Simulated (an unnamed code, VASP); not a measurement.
**BiTeBr in two plane-wave programs**

One calculation is typed for both programs; each brings its own data sets and cutoff. How far apart do they land? The cell comes out of the VASP series on this material, whose earlier steps may have relaxed, scaled or displaced it; both programs get it as it stands.

Method: plane waves, with VASP 6.6.1 beside it; relaxation of cell and atoms at PBEsol and relaxation of cell and atoms at PBE, in the unnamed code.

### Step 1. The structure

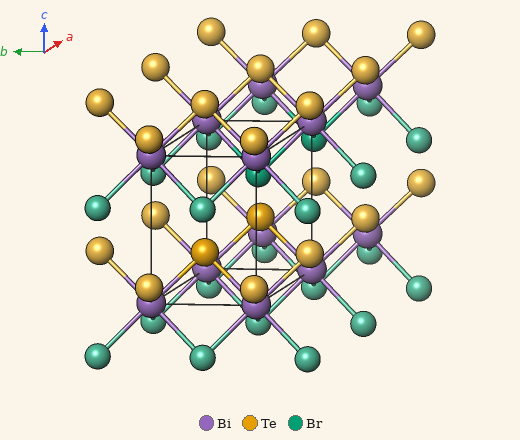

The starting structure, seen from a free direction (bismuth purple, tellurium orange, bromine teal). 2×1×1 cells are drawn. Some periodic images of atoms are drawn too.

### Step 2. The unnamed code: relaxation of cell and atoms, PBEsol

The unnamed code runs on its default PAW (the set named soft_2) files.

The relaxed volume is the usual yardstick between codes: its relative difference is about their pressure difference at one cell divided by the bulk modulus.

Input file input.yaml:

```yaml
crystal:
  lattice:
    - [4.2625970576, 0.0, 0.0]
    - [-2.1312985288, 3.691517338, 0.0]
    - [0.0, 0.0, 6.5547547981]
  atoms:
    - { symbol: Bi, position: [0.0, 0.0, 0.00563991] }
    - { symbol: Te, position: [0.3333333333, 0.6666666667, 0.2716276204] }
    - { symbol: Br, position: [0.6666666667, 0.3333333333, 0.7227324696] }
hamiltonian:
  xc: pbesol
  pseudopotentials: { kind: paw }
kpoints:
  mp_grid: { grid: [8, 8, 6] }
scf:
  occupations: { method: gaussian, width: 0.03 }
relax:
  f_tol: 0.01
  max_steps: 60
  cell: { stress_tol: 0.05 }
output:
  forces: true
  stress: true
```

Run with:

```sh
$ dft run input.yaml --threads 4 --pin off --max-ram 9216MiB --backend cpu --events-out ev --progress --plain --runs-dir out
```

Numbers of over 12 decimals in the logs are rounded to 6 here.

Log:

```text
Engine: dft, aarch64-unknown-linux-gnu
Pseudopotentials: kind: paw
Pseudopotential: Bi, paw, valence charge 15, recommended cutoff 420 eV (normal), Bi.paw
Pseudopotential: Te, paw, valence charge 16, recommended cutoff 420 eV (normal), Te.paw
Pseudopotential: Br, paw, valence charge 7, recommended cutoff 420 eV (normal), Br.paw
Functional definition: PBEsol
  exchange = pbesol_x
  correlation = pbesol_c
Crystal: 3 atoms, lattice volume = 103.142 Å³
Basis set: ecut = 420 eV, 1971 PW (Γ), exchange–correlation on 60×60×90 points (8 copies of the dense FFT grid, shifted against one another)
Bands: 23, of which v1, the nominal top of the filled ones, is band 19 counted from 1 (18 counted from 0)
Symmetry: 6 space group operations
Space group: P3m1 (ITA 156), of the structure as read, at distance tolerance 4.7e-5 Å
k-points: 50 of 384 (time reversal used)
Non-local potential: Bi, projectors of the file, l = 0: 2, l = 1: 2, l = 2: 2, l = 3: 2
Non-local potential: Te, projectors of the file, l = 0: 2, l = 1: 2, l = 2: 2, l = 3: 2
Non-local potential: Br, projectors of the file, l = 0: 2, l = 1: 2, l = 2: 2
PAW form: soft (Blöchl's): semilocal exchange-correlation on the pseudo side does not see the compensation charge
PAW frozen core: Bi, regenerated for the run's functional, and the local potential with it (the file was generated under x = pbe(κ = 0.804, μ = 0.219515), c = pbe(β = 0.066725))
PAW frozen core: Te, regenerated for the run's functional, and the local potential with it (the file was generated under x = pbe(κ = 0.804, μ = 0.219515), c = pbe(β = 0.066725))
PAW frozen core: Br, regenerated for the run's functional, and the local potential with it (the file was generated under x = pbe(κ = 0.804, μ = 0.219515), c = pbe(β = 0.066725))
PAW one-centre angular grid: Bi, 590 points (default); XC on 64 Gauss nodes
PAW one-centre angular grid: Te, 590 points (default); XC on 64 Gauss nodes
PAW one-centre angular grid: Br, 110 points (default); XC on 64 Gauss nodes
Initial density: superposition of atomic densities (neutral atoms: chi_scale 0, normalization atom), corrected by the library's trained network
Initial wavefunctions: pseudopotential atomic-orbital guess
Functional: x = pbesol(κ = 0.804, μ = 0.123457), c = pbesol(β = 0.046)
SCF iter   1: F=—  HF=-21881.404045 eV  |F-HF|=—  |Δ(HF+E_count)|=         —  Δρ=1.92e-3  dr2=6.47e-3  ethr=1.77e-3  ⟨swp⟩=7.4  Hψ=5967  notcnv=0
preconditioner: auto → Resta (q_TF=auto, 2.310 Å⁻¹)  ε∞=4.1  [insulator: Δε(μ)=1.087 eV  Ē_g=8.855 eV  σ=0.030 eV  W_gap=1.00  n_scr=22 (ndim 8)  ℏωp=15.5 eV  f_vac=0.044  D(μ)=0.00/eV (n_scr^D=0)  ε∞_Penn≈4.1]
SCF iter   2: F=—  HF=-21881.400678 eV  |F-HF|=—  |Δ(HF+E_count)|=   3.37e-3  Δρ=1.02e-3  dr2=1.06e-3  ethr=1.70e-5  ⟨swp⟩=2.1  Hψ=2389  notcnv=0
SCF iter   3: F=—  HF=-21881.400758 eV  |F-HF|=—  |Δ(HF+E_count)|=   7.97e-5  Δρ=3.34e-4  dr2=1.35e-4  ethr=2.80e-6  ⟨swp⟩=2.8  Hψ=2071  notcnv=0
SCF iter   4: F=—  HF=-21881.400807 eV  |F-HF|=—  |Δ(HF+E_count)|=   4.86e-5  Δρ=1.15e-4  dr2=2.09e-5  ethr=3.55e-7  ⟨swp⟩=2.6  Hψ=1528  notcnv=0
SCF iter   5: F=—  HF=-21881.400820 eV  |F-HF|=—  |Δ(HF+E_count)|=   1.35e-5  Δρ=2.29e-5  dr2=7.71e-7  ethr=5.49e-8  ⟨swp⟩=2.0  Hψ=1483  notcnv=0
SCF iter   6: F=—  HF=-21881.400821 eV  |F-HF|=—  |Δ(HF+E_count)|=   1.16e-6  Δρ=9.80e-6  dr2=1.80e-7  ethr=2.63e-10  ⟨swp⟩=6.0  Hψ=5226  notcnv=0
SCF iter   7: F=-21881.400821 eV  HF=-21881.400821 eV  |F-HF|=1.90e-8  |Δ(HF+E_count)|=   1.47e-7  Δρ=2.56e-6  dr2=1.38e-8  ethr=2.63e-10  ⟨swp⟩=5.0  Hψ=4294  notcnv=0
SCF 1 converged in 7 iterations: F = -21881.400821 eV  dr2 = 1.38e-8
  greatest PAW one-centre occupation: 0.998 electrons in one spin orbital (limit 2), on the Te atom at site 1 (counted from 0), in its partial waves of l = 2
relax step   1: F+E_penalty+E_count = -21881.40082145 eV  Δ(F+E_penalty+E_count) = +0.000e0 eV  max|allowed force component| = 2.543e-2 eV/Å  Δτ_max = 0.0000 Å  P = -0.038 GPa  Ω = 103.142 Å³  (7 SCF iters, dr2 threshold 1.00e-7 eV, accepted)
[...]
relax step   2: F+E_penalty+E_count = -21881.40080571 eV  Δ(F+E_penalty+E_count) = +1.574e-5 eV  max|allowed force component| = 2.999e-2 eV/Å  Δτ_max = 0.0047 Å  P = +0.063 GPa  Ω = 103.122 Å³  energy of the carried Pulay correction = +2.921e-6 eV  (5 SCF iters, dr2 threshold 4.04e-8 eV, rejected (line search))
[...]
relax step   3: F+E_penalty+E_count = -21881.40086724 eV  Δ(F+E_penalty+E_count) = -4.578e-5 eV  max|allowed force component| = 2.171e-3 eV/Å  Δτ_max = 0.0023 Å  P = +0.004 GPa  Ω = 103.150 Å³  energy of the carried Pulay correction = -1.109e-6 eV  (7 SCF iters, accepted)
[...]
relax step   4: F+E_penalty+E_count = -21881.40086682 eV  Δ(F+E_penalty+E_count) = +4.212e-7 eV  max|allowed force component| = 2.171e-3 eV/Å  Δτ_max = 0.0000 Å  P = +0.004 GPa  Ω = 103.150 Å³  stress off target by 1.37e-2 GPa  SCF on the basis re-selected at this cell (its energy is not comparable with the rows above)  (5 SCF iters)
basis re-selected at this cell: Δ(F+E_penalty+E_count) = +4.212e-7 eV, ΔP = +0.000 GPa vs the last step (what re-selecting the basis moved, of the pressure what is left beyond the Pulay correction that the steps carried, after the strain that the cell walked since its last selection, with what the two solves' SCF thresholds leave and, on support functions, any second-order correction that the steps lacked; it is no m [...]
SCF converged after 5 iterations
Free energy (F): -21881.400867 eV
Harris-Foulkes:  -21881.400867 eV  (|F-HF|=2.55e-11)
Internal energy: -21881.400867 eV  (E = F + TS)
E sigma→0 (E₀):  -21881.400867 eV
Fermi energy:    6.909113 eV
--- Per-component energies (eV) ---
  E_band       = -440.163310
  E_kinetic    = 615.038422
  E_local      = -3605.822012  (includes V_loc(G=0)·N_el)
  E_nonlocal   = 326.266002
  E_hartree    = 1627.557053
  E_xc         = -535.200424
  E_vxc        = -351.997327  (∫ρ·V_xc dr)
  E_paw        = -17296.577786  (= ΣΔE_a)
  E_vpaw       = -678.761631  (= ΣTr[D̂ρ^β])
  E_aug_tail   = -0.000654  (compensation charges beyond the density's cutoff)
  E_ewald      = -3013.218305
  E_core_change = 0.556838  (= ΣΔE_core)
  E_smearing   = -0.000000  (= −TS)
  E_closure    = -0.000000  (closes the sum)
  Σ components = -21881.400867   (vs F -21881.400867, Δ=0.00e0)
--- Forces (eV/Å), atoms counted from 1 ---
  atom   1  Bi     0.00000000     0.00000000     0.00031908
  atom   2  Te     0.00000000    -0.00000000    -0.00217114
  atom   3  Br     0.00000000     0.00000000     0.00185232
  max |Σ_I F_I| component: 2.67e-7 eV/Å
--- Stress (GPa, compression-positive) ---
       -0.000697       0.000000      -0.000000
       -0.000000      -0.000697      -0.000000
        0.000000      -0.000000       0.013691
  P = ⅓ Tr σ = 0.0041 GPa (0.041 kbar)
--- Relaxed structure (3 steps of the walk, 2 accepted, 1 SCFs on fresh bases) ---
  F+E_penalty+E_count = -21881.40086682 eV   max|allowed force component| = 2.171e-3 eV/Å   (the final SCF, on the basis selected at the relaxed cell)
  cell:  # Å, volume = 103.1496 Å³
    - [4.262470, 0.0, 0.0]
    - [-2.131235, 3.691407, 0]
    - [0.0, 0, 6.555629]
  atoms:
    - { symbol: Bi, position: [0, 0, 0.00581116] }
    - { symbol: Te, position: [0.333333, 0.666667, 0.271276] }
    - { symbol: Br, position: [0.666667, 0.333333, 0.722913] }
```

The job ended after 8.9 s (4 threads of Arm Neoverse V2, shared host; peak memory 0.45 GiB).

### Step 3. VASP: relaxation of cell and atoms, PBEsol

The same cell, functional, mesh and smearing now go to VASP, with its own data sets and cutoff.

Lines of VASP's logs that name or quote its potential files are left out.

Input file INCAR:

```
SYSTEM = BiTeBr
PREC = Accurate
ENCUT = 450
EDIFF = 1E-07
NELM = 100
ISMEAR = 0
SIGMA = 0.03
LREAL = .FALSE.
ALGO = Normal
GGA = PS
NBANDS = 20
LORBIT = 11
LWAVE = .FALSE.
LCHARG = .FALSE.
KPAR = 4
IBRION = 2
NSW = 50
ISIF = 3
EDIFFG = -0.002
```

Input file POSCAR:

```
BiTeBr
1.0
    4.2625970576      0.0000000000      0.0000000000
   -2.1312985288      3.6915173380      0.0000000000
    0.0000000000      0.0000000000      6.5547547981
Bi Te Br
1 1 1
Direct
    0.0000000000      0.0000000000      0.0056399100
    0.3333333333      0.6666666667      0.2716276204
    0.6666666667      0.3333333333      0.7227324696
```

Input file KPOINTS:

```
Automatic mesh
0
Gamma
8 8 6
0 0 0
```

PAW data sets: Bi_d, Te and Br (PBE family, release 64).

Run with:

```sh
$ mpirun -np 4 vasp_std
```

Log:

```text
[banner, memory and clock lines left out]
running    4 mpi-ranks, on    1 nodes
 distrk:  each k-point on    1 cores,    4 groups
 distr:  one band on    1 cores,    1 groups

 POSCAR found type information on POSCAR BiTeBr
 POSCAR found :  3 types and       3 ions
|                                                                             |
|               ----> ADVICE to this user running VASP <----                  |
|                                                                             |
|     You enforced a specific xc type in the INCAR file but a different       |
|     [... a line on the potential file left out ...]
|     I HOPE YOU KNOW WHAT YOU ARE DOING!                                     |
|                                                                             |

 LDA part: xc-table for (Slater+PW92), standard interpolation
 POSCAR, INCAR and KPOINTS ok, starting setup
 FFT: planning ... GRIDC
 FFT: planning ... GRID_SOFT
 FFT: planning ... GRID
 WAVECAR not read
 entering main loop
       N       E                     dE             d eps       ncg     rms          rms(c)
DAV:   1     0.218833604211E+03    0.21883E+03   -0.11822E+04  2008   0.117E+03
DAV:   2     0.844290847390E+01   -0.21039E+03   -0.20269E+03  2344   0.307E+02
DAV:   3    -0.107801180056E+02   -0.19223E+02   -0.18938E+02  2440   0.103E+02
DAV:   4    -0.113354991550E+02   -0.55538E+00   -0.55459E+00  2324   0.205E+01
DAV:   5    -0.113565855345E+02   -0.21086E-01   -0.21085E-01  2824   0.381E+00    0.557E+00
DAV:   6    -0.110906103236E+02    0.26598E+00   -0.82644E-01  2344   0.532E+00    0.381E+00
DAV:   7    -0.110876629317E+02    0.29474E-02   -0.20972E-01  2400   0.214E+00    0.128E+00
DAV:   8    -0.110865013910E+02    0.11615E-02   -0.15835E-02  2288   0.881E-01    0.473E-01
DAV:   9    -0.110868147428E+02   -0.31335E-03   -0.28998E-03  2368   0.369E-01    0.995E-02
DAV:  10    -0.110868078549E+02    0.68879E-05   -0.20136E-04  2724   0.843E-02    0.569E-02
DAV:  11    -0.110868335720E+02   -0.25717E-04   -0.72222E-05  2332   0.428E-02    0.189E-02
DAV:  12    -0.110868332354E+02    0.33664E-06   -0.51003E-06  2520   0.147E-02    0.923E-03
DAV:  13    -0.110868331425E+02    0.92861E-07   -0.12836E-06  2356   0.703E-03    0.238E-03
DAV:  14    -0.110868331366E+02    0.59526E-08   -0.20303E-07  2100   0.321E-03
   1 F= -.11086833E+02 E0= -.11086833E+02  d E =-.110868E+02
[... from here on, the cycles between the ionic steps are left out ...]
   2 F= -.11086834E+02 E0= -.11086834E+02  d E =-.125696E-05
   3 F= -.11086835E+02 E0= -.11086835E+02  d E =-.212843E-05
   4 F= -.11086836E+02 E0= -.11086836E+02  d E =-.634345E-06
   5 F= -.11086837E+02 E0= -.11086837E+02  d E =-.161707E-05
   6 F= -.11086837E+02 E0= -.11086837E+02  d E =-.166274E-05
   7 F= -.11086837E+02 E0= -.11086837E+02  d E =-.155023E-05
   8 F= -.11086837E+02 E0= -.11086837E+02  d E =-.167164E-05
   9 F= -.11086837E+02 E0= -.11086837E+02  d E =-.167172E-05
  10 F= -.11086837E+02 E0= -.11086837E+02  d E =-.168083E-05
  11 F= -.11086837E+02 E0= -.11086837E+02  d E =-.168982E-05
  12 F= -.11086837E+02 E0= -.11086837E+02  d E =-.401932E-06
 ZBRENT: can't locate minimum, use default step
 trial-energy change:   -0.000000  1 .order   -0.000000   -0.000000   -0.000000
 step:   1.7675(harm=  2.5124)  dis= 0.00033  next Energy=   -11.086838 (dE=-0.130E-05)
 bond charge predicted
       N       E                     dE             d eps       ncg     rms          rms(c)
DAV:   1    -0.110868377302E+02   -0.36357E-06   -0.22396E-04  2140   0.932E-02    0.530E-03
DAV:   2    -0.110868382651E+02   -0.53493E-06   -0.10217E-05  2336   0.229E-02    0.221E-03
DAV:   3    -0.110868381976E+02    0.67560E-07   -0.52994E-07  2096   0.636E-03
  13 F= -.11086838E+02 E0= -.11086838E+02  d E =-.124273E-05
 curvature:  -1.19 expect dE=-0.489E-06 dE for cont linesearch -0.279E-06
 trial: gam=-0.20514 g(F)=  0.189E-06 g(S)=  0.221E-06 ort = 0.515E-06 (trialstep = 0.707E+00)
 search vector abs. value=  0.247E-06
 reached required accuracy - stopping structural energy minimisation
```

Parts of OUTCAR (step 3):

```text
ion  position               nearest neighbor table
   1  0.000  0.000  0.006-   2 3.02   2 3.02   2 3.02   3 3.08   3 3.08   3 3.08
   2  0.333  0.667  0.272-   1 3.02   1 3.02   1 3.02
   3  0.667  0.333  0.723-   1 3.08   1 3.08   1 3.08

  LATTYP: Found a hexagonal cell.
 ALAT       =     4.2625970576
 C/A-ratio  =     1.5377373722

 Subroutine GETGRP returns: Found  6 space group operations
 (whereof  6 operations were pure point group operations)

The static configuration has the point symmetry C_3v.

 Found     50 irreducible k-points:

   k-points           NKPTS =     50   k-points in BZ     NKDIM =     50   number of bands    NBANDS=     20

   dimension x,y,z NGX =    30 NGY =   30 NGZ =   48
   dimension x,y,z NGXF=    60 NGYF=   60 NGZF=   96

   ENCUT  =  450.0 eV  33.07 Ry    5.75 a.u.   7.37  7.37 11.34*2*pi/ulx,y,z

   NELECT =      28.0000    total number of electrons

 k-points in reciprocal lattice and weights: Automatic mesh
   0.00000000  0.00000000  0.00000000       0.003
   0.12500000  0.00000000  0.00000000       0.016
   0.25000000  0.00000000  0.00000000       0.016
   0.37500000  0.00000000  0.00000000       0.016
   0.50000000  0.00000000  0.00000000       0.008
   0.12500000  0.12500000  0.00000000       0.016
   0.25000000  0.12500000  0.00000000       0.031
   0.37500000  0.12500000  0.00000000       0.031
   0.25000000  0.25000000  0.00000000       0.016
[...]
0.25000000  0.25000000  0.50000000       0.016
   0.37500000  0.25000000  0.50000000       0.016

 average (electrostatic) potential at core
       1-106.8478       2 -89.8386       3 -61.4590

 E-fermi :   3.8667

 k-point     1 :       0.0000    0.0000    0.0000
  band No.  band energies     occupation
    ...
     10       1.6833      2.00000
     11       1.6833      2.00000
     12       2.7669      2.00000
     13       2.9887      2.00000
     14       2.9887      2.00000
     15       5.2400      0.00000
     16       6.0300      0.00000
     17       6.0300      0.00000
     18       9.9725      0.00000
     19      10.6789      0.00000
    ...

 k-point     2 :       0.1250    0.0000    0.0000
  band No.  band energies     occupation
    ...
     10       1.4529      2.00000
     11       1.5017      2.00000
     12       2.8345      2.00000
     13       2.9382      2.00000
     14       3.1864      2.00000
     15       5.5030      0.00000
     16       5.9494      0.00000
     17       6.1883      0.00000
     18       9.8415      0.00000
     19      10.6179      0.00000
    ...

 k-point     3 :       0.2500    0.0000    0.0000
  band No.  band energies     occupation
    ...
     10       0.7752      2.00000
     11       1.1298      2.00000
     12       2.4740      2.00000
     13       2.8147      2.00000
     14       3.2468      2.00000
     15       5.3765      0.00000
     16       6.4285      0.00000
     17       6.7727      0.00000
     18       8.9676      0.00000
     19      10.5439      0.00000
    ...

  Total        0.0005247      0.0005247     -0.0036345      0.0000000      0.0000000      0.0000000
  in kB        0.0081480      0.0081480     -0.0564381      0.0000000      0.0000000      0.0000000
  external PRESSURE =      -0.0133807 kB  Pullay stress =       0.0000000 kB

  energy-cutoff  :      450.00
  volume of cell :      103.18
      direct lattice vectors                 reciprocal lattice vectors
     4.261704222  0.000000000  0.000000000     0.234647913  0.135474036  0.000000000
    -2.130852111  3.690744119 -0.000000000     0.000000000  0.270948071  0.000000000
     0.000000000 -0.000000000  6.559650925     0.000000000  0.000000000  0.152447137

 POSITION                                       TOTAL-FORCE (eV/Angst)
 -----------------------------------------------------------------------------------
     -0.00000     -0.00000      0.03719        -0.000000      0.000000     -0.001360
     -0.00000      2.46050      1.78098         0.000000      0.000000     -0.000076
      2.13085      1.23025      4.74148        -0.000000     -0.000000      0.001436
 -----------------------------------------------------------------------------------
    total drift:                               -0.000000     -0.000000     -0.000392

  FREE ENERGIE OF THE ION-ELECTRON SYSTEM (eV)
  ---------------------------------------------------
  free  energy   TOTEN  =       -11.0868381976 eV

  energy  without entropy=      -11.0868381976  energy(sigma->0) =      -11.08683820

 reached required accuracy - stopping structural energy minimisation

 total charge
# of ion       s       p       d       tot
------------------------------------------
    1        1.612   1.082   9.954  12.648
    2        1.403   1.922   0.023   3.348
    3        1.614   3.184   0.013   4.811
--------------------------------------------------
tot          4.629   6.187   9.990  20.807

[... 3 further parts left out ...]
```

### Step 4. Differences

Known differences besides the PAW data sets themselves: both relaxations stop at a tolerance, which leaves soft axes loose, and VASP keeps its plane-wave basis; the data sets hold 38 valence electrons in the unnamed code (default PAW (the set named soft_2) files) and 28 in VASP; the cutoff is 420 eV in the unnamed code and 450 eV in VASP; the unnamed code makes its cores anew for this functional, VASP keeps those of its PBE data sets; VASP leaves aspherical gradient terms in its spheres out (LASPH is not set), the unnamed code keeps them; the unnamed code adds a Pulay correction to the stress that steers its cell, VASP none. Total energies have different zeros and are not compared.

Both answers:

| quantity | unnamed code | VASP | difference |
| --- | --- | --- | --- |
| volume (Å³) | 103.15 | 103.18 | -0.03 % |
| edge a after relaxation, in the typed setting (Å) | 4.263 | 4.262 | +0.02 % |
| edge c after relaxation, in the typed setting (Å) | 6.556 | 6.560 | -0.06 % |

The walks stopped with 0.00 GPa left in the unnamed code and 0.00 GPa in VASP; each walk ends within a tolerance, so the volume difference is uncertain by about these residues over the bulk modulus, most in soft cells.

[end of part 1 of 2]

[Lines on the potential files, build, host, timing and source positions are cut from VASP's logs without a mark.]

[Logs are printed without paths, hosts, clocks, repeated set-up lines and the standing remarks that a program may print on its own settings, such as how far it seeks lower states.]

[Hosts, paths, dates, database ids (printed as entryN), source tags and the programs' standing remarks are cut or masked in the printed files.]
